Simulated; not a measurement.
**Y2C: single-point calculation**

System: Y2C (3 atoms in the cell).
Method: DFT, PBE, plane waves, PAW, no spin polarisation.

The structure derives from an entry of the Crystallography Open Database.

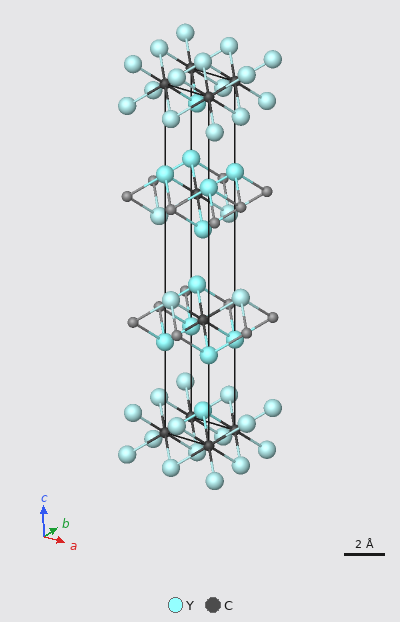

Fig. 1: The input geometry (ball-and-stick view of the cell 3 times as large as that of the calculation, set on its symmetry axes, seen slightly off an axis; neighbours outside the cell are drawn fainter). An atom can appear more than once, as a periodic image. Near neighbours in the periodic cell (some may lie outside the picture): Y has 3 C at 2.47 Å; C has 6 Y at 2.47 Å.

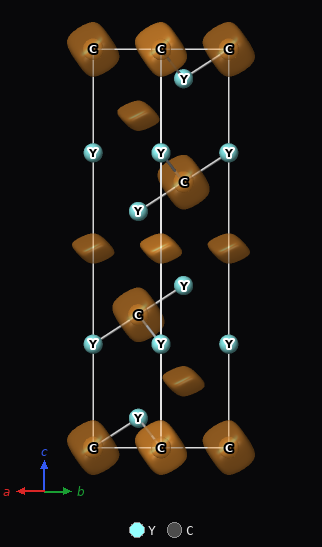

Fig. 2: Isosurface of the ELF at 0.65 (orange), seen along [110]. Only the valence region is drawn (cores and ρ < 0.01 e/Å³ removed). Sticks mark near contacts. The outline is the cell set on symmetry axes. Values along the shortest contacts: Y–C (2.47 Å): the ELF is about 0.20 at the midpoint (no shared pair; the contact is polar). Core electrons are frozen (PAW), so the fields are smoothed inside the atomic spheres.

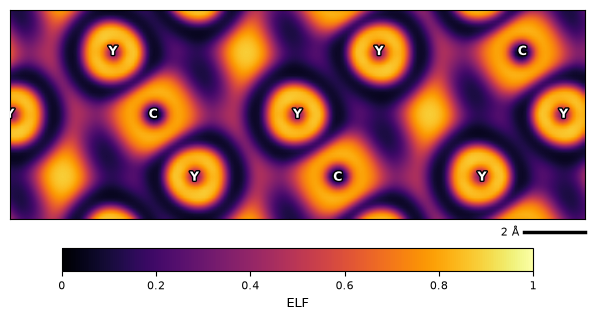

Fig. 3: Electron localisation function on the (110) plane of the conventional cell. Y–C (2.47 Å): the ELF is about 0.20 at the midpoint; no shared pair; the contact is polar.  The strong features right at Y lie inside the PAW spheres (semicore, d or f shells) and say nothing about bonding.

These pictures come from the run below.

The input
```yaml
crystal:
  lattice:
    - [1.796773631591, 1.037367739889, 6.092740276597]
    - [-1.796773631591, 1.037367739889, 6.092740276597]
    - [0.0, -2.074735479727, 6.092740276606]
  atoms:
    - { symbol: "Y", position: [0.2597053701, 0.2597053701, 0.2597053701] }
    - { symbol: "Y", position: [0.7402946299, 0.7402946299, 0.7402946299] }
    - { symbol: C, position: [0.0, 0.0, 0.0] }
basis:
  ecutwfc: 420
  ecutrho_ratio: 4
kpoints:
  mp_grid: { grid: [12, 12, 12] }
hamiltonian:
  xc: pbe
scf:
  occupations: { method: gaussian, width: 0.05 }
output:
  forces: true
  stress: true
  write_density: true
  write_potential: true
  elf: true
  volumetric_format: npy
accuracy: high
```

Launch command:
```bash
dft run input.yaml --threads 4 --pin off --max-ram 9216MiB --backend cpu --events-out ev --progress --plain --runs-dir out
```

Output
```
basis.fft_grid_basis auto: the FFT boxes are laid along the combinations [[1, -1, 0], [0, 1, 0], [0, -1, 1]] of the cell's own vectors, 3.594, 6.436 and 3.594 Å long. The dense box has 30×50×30 points. Along the cell's own vectors, as sized, it would have 50×50×50, 2.78 times as many. Of the 12 symmetry operations that the crystal satisfies within crystal.symmetry.tolerance (time reversal apart; of a slab, those that keep its plane) the dense box along the cell's own vectors carries 12, and the one as laid loses 8 of those. basis.fft_grid_basis: typed keeps the cell's own vectors: state it where this run's energies or levels are differenced outside the engine with another run's, or held beside a run that keeps those vectors. Those combinations have planes normal to reciprocal vector 3, as the cell's own vectors have. Each planar average written beside output.write_density, output.write_potential has a row for each plane of the box: 30. The volumetric files lie along those combinations, not along the cell's own vectors: a cube or XSF file states them, and fields.json those of NumPy files.
Engine: dft, aarch64-unknown-linux-gnu
Pseudopotentials: kind: paw
Pseudopotential: Y, paw, valence charge 11, recommended cutoff 420 eV (normal), Y.paw
Pseudopotential: C, paw, valence charge 4, recommended cutoff 420 eV (normal), C.paw
Functional definition: PBE
  parameter kappa = 0.804
  parameter beta = 0.06672455060314922
  exchange = pbe_x(kappa = kappa, mu = beta*pi^2/3)
  correlation = pbe_c(beta = beta)
Crystal: 3 atoms, lattice volume = 68.138 Å³
Basis set: ecut = 420 eV, 1317 PW (Γ), FFT grids on a1−a2, a2, −a2+a3, exchange–correlation on 60×100×60 points (8 copies of the dense FFT grid, shifted against one another)
Bands: 17, of which v1, the nominal top of the filled ones, is band 13 counted from 1 (12 counted from 0)
Symmetry: 12 space group operations
Space group: R-3m (ITA 166), of the structure as read, at distance tolerance 4.1e-5 Å
k-points: 189 of 1728
Non-local potential: Y, projectors of the file, l = 0: 3, l = 1: 2, l = 2: 2, l = 3: 1
Non-local potential: C, projectors of the file, l = 0: 2, l = 1: 2, l = 2: 1
PAW form: soft (Blöchl's): semilocal exchange-correlation on the pseudo side does not see the compensation charge
PAW one-centre angular grid: Y, 590 points (default); XC on 64 Gauss nodes
PAW one-centre angular grid: C, 110 points (default); XC on 64 Gauss nodes
Initial density: superposition of atomic densities (neutral atoms: chi_scale 0, normalization atom), corrected by the library's trained network
Initial wavefunctions: pseudopotential atomic-orbital guess
Functional: x = pbe(κ = 0.804, μ = 0.2195149727645171), c = pbe(β = 0.06672455060314922)
SCF iter   1: F=—  HF=-7949.204481 eV  |F-HF|=—  |Δ(HF+E_count)|=         —  Δρ=1.83e-3  dr2=2.20e-3  ethr=1.77e-3  ⟨swp⟩=4.8  Hψ=14418  notcnv=0
preconditioner: auto → Kerker (q_TF=auto, 2.324 Å⁻¹)  [metal: Δε(μ)=0.012 eV  Ē_g=5.030 eV  σ=0.050 eV  W_gap=0.13  n_scr=16 (ndim 8)  ℏωp=14.2 eV  f_vac=0.000  D(μ)=3.69/eV (n_scr^D=30)]
SCF iter   2: F=—  HF=-7949.203144 eV  |F-HF|=—  |Δ(HF+E_count)|=   1.34e-3  Δρ=1.09e-3  dr2=7.15e-4  ethr=8.46e-6  ⟨swp⟩=2.0  Hψ=6197  notcnv=0
SCF iter   3: F=—  HF=-7949.203494 eV  |F-HF|=—  |Δ(HF+E_count)|=   3.50e-4  Δρ=3.32e-4  dr2=1.12e-4  ethr=2.75e-6  ⟨swp⟩=2.6  Hψ=4878  notcnv=0
SCF iter   4: F=—  HF=-7949.203513 eV  |F-HF|=—  |Δ(HF+E_count)|=   1.97e-5  Δρ=1.19e-4  dr2=1.25e-5  ethr=4.30e-7  ⟨swp⟩=1.7  Hψ=3403  notcnv=0
SCF iter   5: F=—  HF=-7949.203511 eV  |F-HF|=—  |Δ(HF+E_count)|=   2.24e-6  Δρ=2.32e-5  dr2=2.73e-7  ethr=4.79e-8  ⟨swp⟩=2.7  Hψ=5012  notcnv=0
iter 6 met the thresholds in force, and the SCF goes on for the forces or the stress (scf.convergence.dr2_threshold)
SCF iter   6: F=-7949.203511 eV  HF=-7949.203511 eV  |F-HF|=1.44e-8  |Δ(HF+E_count)|=   1.16e-7  Δρ=4.67e-6  dr2=2.20e-8  ethr=3.85e-10  ⟨swp⟩=8.8  Hψ=20682  notcnv=0
SCF iter   7: F=—  HF=-7949.203511 eV  |F-HF|=—  |Δ(HF+E_count)|=   2.42e-9  Δρ=1.57e-6  dr2=1.60e-9  ethr=8.46e-11  ⟨swp⟩=2.0  Hψ=4156  notcnv=0
SCF iter   8: F=—  HF=-7949.203511 eV  |F-HF|=—  |Δ(HF+E_count)|=  1.85e-10  Δρ=3.47e-7  dr2=1.13e-10  ethr=6.16e-12  ⟨swp⟩=2.1  Hψ=4286  notcnv=0
SCF iter   9: F=-7949.203511 eV  HF=-7949.203511 eV  |F-HF|=3.64e-12  |Δ(HF+E_count)|=  1.55e-11  Δρ=7.54e-8  dr2=6.83e-12  ethr=1.00e-12  ⟨swp⟩=5.0  Hψ=13501  notcnv=0
SCF 1 converged in 9 iterations: F = -7949.203511 eV  dr2 = 6.83e-12
  greatest PAW one-centre occupation: 0.993 electrons in one spin orbital (limit 2), on the Y atom at site 1 (counted from 0), in its partial waves of l = 0
SCF converged after 9 iterations
Free energy (F): -7949.203511 eV
Harris-Foulkes:  -7949.203511 eV  (|F-HF|=3.64e-12)
Internal energy: -7949.198905 eV  (E = F + TS)
E sigma→0 (E₀):  -7949.201208 eV
Entropy (-TS):   -0.004606 eV (-1.535 meV/atom)
Fermi energy:    9.736604 eV
--- Per-component energies (eV) ---
  E_band       = -209.316780
  E_kinetic    = 698.579343
  E_local      = -1419.808080  (includes V_loc(G=0)·N_el)
  E_nonlocal   = 126.167641
  E_hartree    = 478.483849
  E_xc         = -395.664441
  E_vxc        = -458.938479  (∫ρ·V_xc dr)
  E_paw        = -5749.255961  (= ΣΔE_a)
  E_vpaw       = -112.284887  (= ΣTr[D̂ρ^β])
  E_aug_tail   = 0.000011  (compensation charges beyond the density's cutoff)
  E_ewald      = -1687.701268
  E_smearing   = -0.004606  (= −TS)
  E_closure    = 0.000000  (closes the sum)
  Σ components = -7949.203511   (vs F -7949.203511, Δ=0.00e0)
--- Forces (eV/Å), atoms counted from 1 ---
  atom   1  Y      0.00000000    -0.00000000    -0.00009437
  atom   2  Y      0.00000000     0.00000000     0.00009437
  atom   3  C      0.00000000     0.00000000     0.00000000
  max |Σ_I F_I| component: 9.25e-18 eV/Å
--- Stress (GPa, compression-positive) ---
        0.920307       0.000000       0.000000
        0.000000       0.920307       0.000000
        0.000000       0.000000       0.938969
  P = ⅓ Tr σ = 0.9265 GPa (9.265 kbar)
--- Band table (eV; the first three rows and the last of 189) ---
  k-point 0: bands = ["-32.2722", "-32.1967", "-12.6440", "-12.1018", "-12.1018", "-12.0299", "-12.0299", "-12.0161", "0.5148", "6.3240", "7.7857", "8.3955", "8.3955", "11.8676", "11.8780", "11.8780", "13.6711"]
  k-point 1: bands = ["-32.2679", "-32.1948", "-12.6316", "-12.1403", "-12.1118", "-12.0615", "-12.0348", "-12.0158", "0.5747", "6.4539", "7.5241", "8.4257", "8.6335", "11.6141", "11.9403", "11.9732", "12.9018"]
  k-point 2: bands = ["-32.2560", "-32.1899", "-12.5990", "-12.2374", "-12.1434", "-12.1384", "-12.0489", "-12.0239", "0.7274", "6.8128", "7.1907", "8.4946", "8.8823", "11.0444", "12.1045", "12.1525", "12.2372"]
  k-point 188: bands = ["-32.2636", "-32.2054", "-12.5344", "-12.1388", "-12.0920", "-12.0920", "-12.0398", "-12.0398", "0.6349", "5.7584", "8.4504", "8.4504", "9.0162", "10.6992", "12.0638", "12.0638", "13.5423"]
```

File rho_z.tsv
```
# z_ang	rho[e/angstrom^3]
# format = dft-planar-average/11
# lattice	1.796773632	1.037367740	6.092740277
# lattice	-1.796773632	1.037367740	6.092740277
# lattice	0.000000000	-2.074735480	6.092740277
# sites	3
# site	39	0.000000000	0.000000000	4.746952105
# site	39	0.000000000	0.000000000	13.531268724
# site	6	0.000000000	0.000000000	0.000000000
0.000000	3.625353e-1
0.214543	3.695280e-1
0.429087	3.879424e-1
0.643630	4.113186e-1
0.858174	4.322834e-1
1.072717	4.455794e-1
1.287261	4.495507e-1
1.501804	4.454570e-1
1.716348	4.351114e-1
1.930891	4.186246e-1
2.145435	3.944018e-1
2.359978	3.616237e-1
2.574522	3.230397e-1
2.789065	2.856031e-1
3.003609	2.582380e-1
3.218152	2.482012e-1
3.432696	2.582380e-1
3.647239	2.856031e-1
3.861783	3.230397e-1
4.076326	3.616237e-1
4.290869	3.944018e-1
4.505413	4.186246e-1
4.719956	4.351114e-1
4.934500	4.454570e-1
5.149043	4.495507e-1
5.363587	4.455794e-1
5.578130	4.322834e-1
5.792674	4.113186e-1
6.007217	3.879424e-1
6.221761	3.695280e-1
```

File v_z.tsv
```
# z_ang	v_es[eV]	v_tot[eV]
# format = dft-planar-average/11
# xc	pbe
# density_cutoff_ev	1680
# datasets	Y=:simpson_from_first_knot:soft	C=:simpson_from_first_knot:soft
# lattice	1.796773632	1.037367740	6.092740277
# lattice	-1.796773632	1.037367740	6.092740277
# lattice	0.000000000	-2.074735480	6.092740277
# sites	3
# site	39	0.000000000	0.000000000	4.746952105
# site	39	0.000000000	0.000000000	13.531268724
# site	6	0.000000000	0.000000000	0.000000000
0.000000	2.781057e0	-7.504705e0
0.214543	2.805095e0	-7.486714e0
0.429087	2.872343e0	-7.441282e0
0.643630	2.983704e0	-7.363663e0
0.858174	3.154265e0	-7.220760e0
1.072717	3.364189e0	-7.017351e0
1.287261	3.545752e0	-6.810524e0
1.501804	3.660408e0	-6.627614e0
1.716348	3.753310e0	-6.416451e0
1.930891	3.881903e0	-6.113083e0
2.145435	4.064588e0	-5.698837e0
2.359978	4.309345e0	-5.194088e0
2.574522	4.594777e0	-4.668924e0
2.789065	4.858641e0	-4.219902e0
3.003609	5.038092e0	-3.923285e0
3.218152	5.100689e0	-3.820052e0
3.432696	5.038092e0	-3.923285e0
3.647239	4.858641e0	-4.219902e0
3.861783	4.594777e0	-4.668924e0
4.076326	4.309345e0	-5.194088e0
4.290869	4.064588e0	-5.698837e0
4.505413	3.881903e0	-6.113083e0
4.719956	3.753310e0	-6.416451e0
4.934500	3.660408e0	-6.627614e0
5.149043	3.545752e0	-6.810524e0
5.363587	3.364189e0	-7.017351e0
5.578130	3.154265e0	-7.220760e0
5.792674	2.983704e0	-7.363663e0
6.007217	2.872343e0	-7.441282e0
6.221761	2.805095e0	-7.486714e0
```

Results in brief

| quantity | value |
| --- | --- |
| outcome | converged |
| space group (tolerance 0.01 Å) | R-3m (166) |
| electrons treated | 26 |
| free energy | −7949.2035 eV |
| Fermi energy | 9.737 eV |
| pressure | 0.93 GPa |
| largest force (length of the vector) | under 0.001 eV/Å |
| hardware | 4 threads of Arm Neoverse V2, 112 GiB of memory available, shared host |
| wall time | 4.4 s (CPU time 17 s) |
| peak memory | 0.49 GiB |

Notes

Settings chosen away from the usual ones: accuracy = "high".
